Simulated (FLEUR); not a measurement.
Consider CeAg, space group Pm-3m.

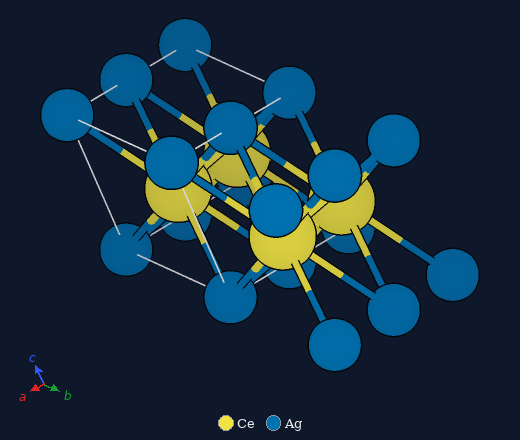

The structure (cerium yellow, silver blue). Bonds to atoms that aren't drawn are left out. 1×2×1 cells are drawn. Some periodic images of atoms are drawn too.

The structure is cubic, space group Pm-3m (No. 221). Conventional cell: a = 3.780 Å, b = 3.780 Å, c = 3.780 Å, α = 90.00°, β = 90.00°, γ = 90.00°. Nearest to Ce lie 8 Ag at 3.27 Å. Nearest to Ag lie 8 Ce at 3.27 Å. Farther neighbours are not listed.

```cif
data_structure
_symmetry_space_group_name_H-M 'P 1'
_symmetry_Int_Tables_number 1
_cell_length_a 7.5600
_cell_length_b 5.3457
_cell_length_c 5.3457
_cell_angle_alpha 60.000
_cell_angle_beta 45.000
_cell_angle_gamma 45.000
_cell_volume 108.02
loop_
_atom_site_label
_atom_site_type_symbol
_atom_site_fract_x
_atom_site_fract_y
_atom_site_fract_z
_atom_site_occupancy
Ce1 Ce 0.75000 0.50000 0.50000 1
Ce2 Ce 0.25000 0.50000 0.50000 1
Ag3 Ag 0.00000 0.00000 0.00000 1
Ag4 Ag 0.50000 0.00000 0.00000 1
```

Method: LDA (VWN) with U = 5.5 eV, J = 0.7 eV on Ce f; all-electron FLAPW, Dirac cores, scalar-relativistic bands with spin-orbit coupling (FLEUR MaX-R8.1). Run with kmax 3.6 1/bohr, gmax 10.8 1/bohr, muffin tin radii Ce: 2.8, Ag: 2.8 bohr, lmax Ce: [10, 8], Ag: [10, 8], hist occupations, smearing width 0.03 eV, mixer Anderson, mixing 0.05, max iterations 130, stop 0.0001 me/bohr³, collinear spin, spin orbit on, 3×6×6 k-mesh, double counting FLL, axis [001], axis cartesian (0, 0, 1), seeded occupations f states of whole m, Hund's three rules, starting moments 1 -1 0 0 μB. Known weakness: open f shell state may not be lowest. The f shell was seeded by Hund's rules, so the run need not end in the lowest state; crystal-field states that mix several m can carry less. Only 3 starts were tried; other patterns of signs, canted and longer-period orders were not. Open f shells have many stationary orbital fillings, so the state need not be the lowest, and spin-only moments miss the orbital part.

Question: Give the orbital moment in the sphere, along the spin axis at this level of theory.

Opposed moments of equal size cancel, so the cell has no net moment. Symmetry leaves 2 kinds of site among the 4 atoms, and equivalent atoms carry values of equal size. Of the orbital moment in the sphere, along the spin axis by atom, the largest in size is -2.90 μB, on Ce1.

Orbital moment in the sphere, along the spin axis by atom:

```
atom  orbital moment in the sphere, along the spin axis (μB)
 Ce1                                                   -2.90
 Ce2                                                    2.90
 Ag3                                                    0.00
 Ag4                                                    0.00
```

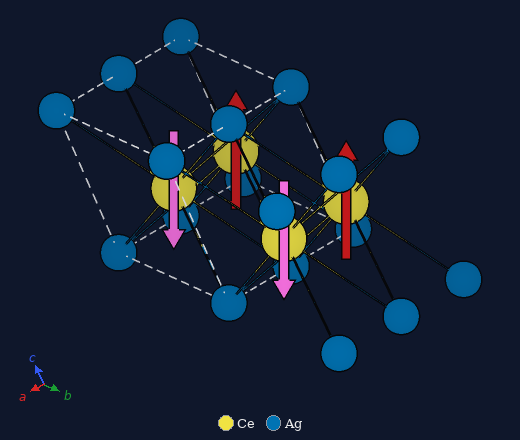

Orbital moment in the sphere, along the spin axis as arrows, the longest 2.90 μB. Up and down stand for the sign. Arrows give size and sign along the axis of quantisation, drawn up and down the page. The two directions have two colours.

Wall times in the study that this comes from, which may hold more runs than are used here (FLEUR, SCF, CeAg), all on 4 MPI ranks of Arm Neoverse V2, shared host:

| level | atoms | k-mesh | wall time |
| --- | --- | --- | --- |
| LDA+U, LAPW, spin-polarised | 2 | 6×6×6 | 8.8 s |
| LDA+U, LAPW, spin-polarised | 4 | 6×6×3 | 35 s |
| LDA+U, LAPW, spin-polarised | 4 | 3×6×6 | 34 s |
| LDA+U, LAPW, spin-orbit | 4 | 3×6×6 | 5.4 min |

[Logs and program files are shortened in this print: banners, set-up blocks, solver, clock and traceback lines can be left out without a mark of their own.]

[Logs are printed without paths, hosts, clocks, repeated set-up lines and the standing remarks that a program may print on its own settings, such as how far it seeks lower states.]

[Hosts, paths, dates, database ids (printed as entryN), source tags and the programs' standing remarks are cut or masked in the printed files.]

[Where a cell is said to come from a database of computed structures, the database is the Materials Project.]
